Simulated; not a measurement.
# Field-gradient calculation, with input and output: SbSi18O35 (part 1 of 4)

System: SbSi18O35 (defect cell, 54 atoms in the cell).
Method: DFT, PBE, plane waves, PAW, spin-polarised.

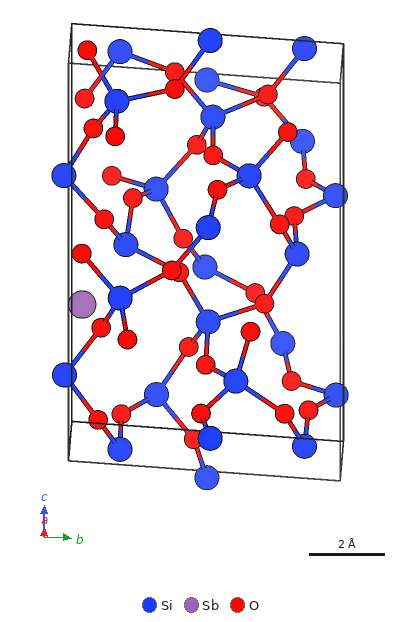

*The structure as given in the input (ball-and-stick view of the cell of the calculation, seen at an oblique angle). An atom can appear more than once, as a periodic image.*

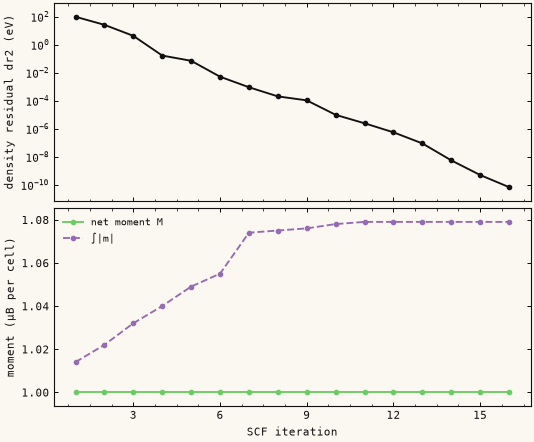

*Convergence of the self-consistent field: density residual dr2 and magnetic moment against the SCF iteration.*

The residual falls at every step. The net moment stays at 1.0 μB per cell.

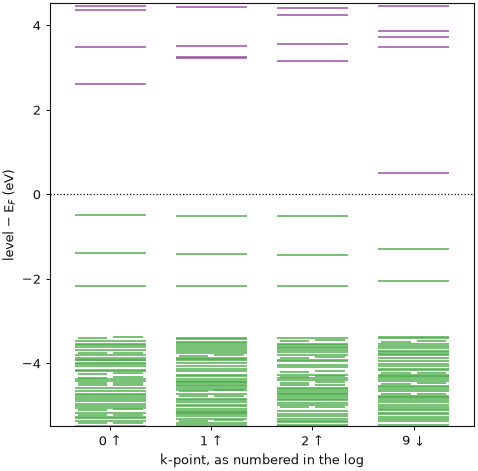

*Kohn–Sham levels near the Fermi level (dotted) at the few k-points that the log prints; levels within 0.02 eV of each other stand side by side.*

Among these points the highest filled and lowest empty levels are 1.01 eV apart; the gap on the full mesh, 0.95 eV, has an edge at a point that isn't printed.

The input that produced these results follows, with the program's output.

### Input
```yaml
crystal:
  lattice:
    - [7.37454, 4.2576926541, 0.0]
    - [-7.37454, 4.2576926541, 0.0]
    - [0.0, 0.0, 10.8168]
  atoms:
    - { symbol: Si, position: [0.1446040237, 0.7870816983, 0.3203956334] }
    - { symbol: Si, position: [0.1560076314, 0.8594566797, 0.8310330721] }
    - { symbol: Si, position: [0.4871713773, 0.5083738196, 0.3269435297] }
    - { symbol: Si, position: [0.4985777049, 0.5253899713, 0.8412139069] }
    - { symbol: Si, position: [0.8001093147, 0.1805976564, 0.3386965311] }
    - { symbol: Si, position: [0.8462868047, 0.1677625546, 0.8285607307] }
    - { symbol: Si, position: [0.1407390994, 0.3220419162, 0.1689157193] }
    - { symbol: Si, position: [0.1801371206, 0.3206604295, 0.6813700406] }
    - { symbol: Si, position: [0.4855632686, 0.9793255204, 0.1665629916] }
    - { symbol: Si, position: [0.4967992914, 0.976762779, 0.6667837856] }
    - { symbol: Si, position: [0.8017396836, 0.6060253143, 0.1514767712] }
    - { symbol: Si, position: [0.8253559126, 0.6549035324, 0.6677624739] }
    - { symbol: Si, position: [0.3449395895, 0.1852652159, 0.0040516594] }
    - { symbol: Si, position: [0.3923088192, 0.2061598559, 0.5151455998] }
    - { symbol: Si, position: [0.7132195345, 0.8600512705, 0.0092687389] }
    - { symbol: Si, position: [0.6702283958, 0.8335261938, 0.4955168403] }
    - { symbol: Si, position: [0.0152179447, 0.5092397318, -0.0182935649] }
    - { symbol: Si, position: [0.0250786808, 0.5018844739, 0.5100870315] }
    - { symbol: Sb, position: [0.1230235212, 0.0489319279, 0.3832982775], spin: 1.0 }
    - { symbol: O, position: [0.2235709258, 0.0563294133, 0.8915984285] }
    - { symbol: O, position: [0.5648707156, 0.7143404786, 0.3750773881] }
    - { symbol: O, position: [0.5854569793, 0.7269255677, 0.8997369122] }
    - { symbol: O, position: [0.8752912816, 0.3696947491, 0.4106098846] }
    - { symbol: O, position: [0.9281511786, 0.3798800427, 0.8619194011] }
    - { symbol: O, position: [0.290698207, 0.817584142, 0.2131230611] }
    - { symbol: O, position: [0.2937959946, 0.8700215304, 0.7232556346] }
    - { symbol: O, position: [0.5972321218, 0.4976815187, 0.2071255301] }
    - { symbol: O, position: [0.6302198409, 0.5247534196, 0.7319617872] }
    - { symbol: O, position: [0.9343595537, 0.2055537727, 0.2227493398] }
    - { symbol: O, position: [0.9821037634, 0.1596553582, 0.7264927102] }
    - { symbol: O, position: [0.4638485665, 0.1032093608, 0.0621165804] }
    - { symbol: O, position: [0.520033133, 0.1249118524, 0.5618969144] }
    - { symbol: O, position: [0.8343688399, 0.7852996411, 0.0753739572] }
    - { symbol: O, position: [0.8041352676, 0.7677176484, 0.5534435518] }
    - { symbol: O, position: [0.1441226437, 0.4590080554, 0.0631469589] }
    - { symbol: O, position: [0.1459777972, 0.4200871991, 0.5654149272] }
    - { symbol: O, position: [0.2078839822, 0.1916873064, 0.1062625379] }
    - { symbol: O, position: [0.3033865617, 0.2332528223, 0.6424114799] }
    - { symbol: O, position: [0.586496147, 0.8764534813, 0.1130803802] }
    - { symbol: O, position: [0.5340822274, 0.8244707873, 0.6041161913] }
    - { symbol: O, position: [0.8385110136, 0.477688835, 0.0599295131] }
    - { symbol: O, position: [0.9140949547, 0.5373487122, 0.6179464843] }
    - { symbol: O, position: [0.2803190195, 0.4389089363, 0.2805980737] }
    - { symbol: O, position: [0.2973495031, 0.4687870832, 0.7886339909] }
    - { symbol: O, position: [0.6002699552, 0.1127866997, 0.2809131019] }
    - { symbol: O, position: [0.6419064743, 0.0836156278, 0.776373755] }
    - { symbol: O, position: [0.9417373085, 0.6585376599, 0.2645764443] }
    - { symbol: O, position: [0.9583600086, 0.7958518791, 0.7718159756] }
    - { symbol: O, position: [0.5140689525, 0.401180531, 0.4433695827] }
    - { symbol: O, position: [0.4818548583, 0.3852446713, 0.9490357639] }
    - { symbol: O, position: [0.7866054812, 0.0393673397, 0.4450808738] }
    - { symbol: O, position: [0.8475523239, 0.058790492, 0.9513777952] }
    - { symbol: O, position: [0.1713896605, 0.6854342919, 0.4395524096] }
    - { symbol: O, position: [0.1416205198, 0.7179372729, 0.9374979503] }
magnetization:
  spin_polarized: true
kpoints:
  mp_grid: { grid: [3, 3, 2] }
scf:
  occupations: { method: fermi_dirac, width: 0.01 }
  convergence: { dr2_threshold: 1.0e-09 }
hamiltonian:
  xc: pbe
  pseudopotentials: { kind: paw }
output:
  forces: true
  stress: true
  populations: true
  efg:
    quadrupole_moments_barn: { Sb: -0.543, O: -0.02558 }
    contact_densities: true
```

Command:
```bash
dft run input.yaml --threads 4 --pin off --max-ram 10240MiB --backend cpu --events-out ev --progress --plain --runs-dir out
```

### Log
```
Sb: output.efg is read without spin–orbit coupling, which moves field gradients at and beside such atoms by some per cent and up to a factor of two; PAW files take it under magnetization.noncollinear and magnetization.spin_orbit
Engine: dft, aarch64-unknown-linux-gnu
Pseudopotentials: kind: paw
Pseudopotential: Si, paw, valence charge 4, recommended cutoff 420 eV (normal), Si.paw
Pseudopotential: Sb, paw, valence charge 15, recommended cutoff 420 eV (normal), Sb.paw
Pseudopotential: O, paw, valence charge 6, recommended cutoff 420 eV (normal), O.paw
Functional definition: PBE
  parameter kappa = 0.804
  parameter beta = 0.06672455060314922
  exchange = pbe_x(kappa = kappa, mu = beta*pi^2/3)
  correlation = pbe_c(beta = beta)
Crystal: 54 atoms, lattice volume = 679.263 Å³
Basis set: ecut = 420 eV, 13303 PW (Γ), exchange–correlation on 120×120×150 points (8 copies of the dense FFT grid, shifted against one another)
Bands: 203, of which v1, the nominal top of the filled ones, is band 149 counted from 1 (148 counted from 0)
Symmetry: 1 space group operations
Space group: P1 (ITA 1), of the structure as read, at distance tolerance 8.8e-5 Å
Magnetic group: BNS 1.1 (UNI 1), of the structure as read, at distance tolerance 8.8e-5 Å
k-points: 10 of 18 (time reversal used)
Non-local potential: Si, projectors of the file, l = 0: 2, l = 1: 2, l = 2: 2
Non-local potential: Sb, projectors of the file, l = 0: 2, l = 1: 2, l = 2: 2, l = 3: 2
Non-local potential: O, projectors of the file, l = 0: 2, l = 1: 2, l = 2: 1
PAW form: soft (Blöchl's): semilocal exchange-correlation on the pseudo side does not see the compensation charge
PAW one-centre angular grid: Si, 110 points (default); XC on 64 Gauss nodes
PAW one-centre angular grid: Sb, 590 points (default); XC on 64 Gauss nodes
PAW one-centre angular grid: O, 110 points (default); XC on 64 Gauss nodes
Initial density: superposition of atomic densities (chi_scale 0.1, normalization cell, long waves kept (reshape's long-wave potential 0.89 eV rms))
Starting moments: Σ|m| = 1 μB on 1 of 54 sites
Initial wavefunctions: pseudopotential atomic-orbital guess
Functional: x = pbe(κ = 0.804, μ = 0.2195149727645171), c = pbe(β = 0.06672455060314922)
```

The run behind this (54 atoms in its input) took 4.1 min on 4 threads of Arm Neoverse V2, with a peak memory of 3.9 GiB. The host was shared, and the program was a development build.
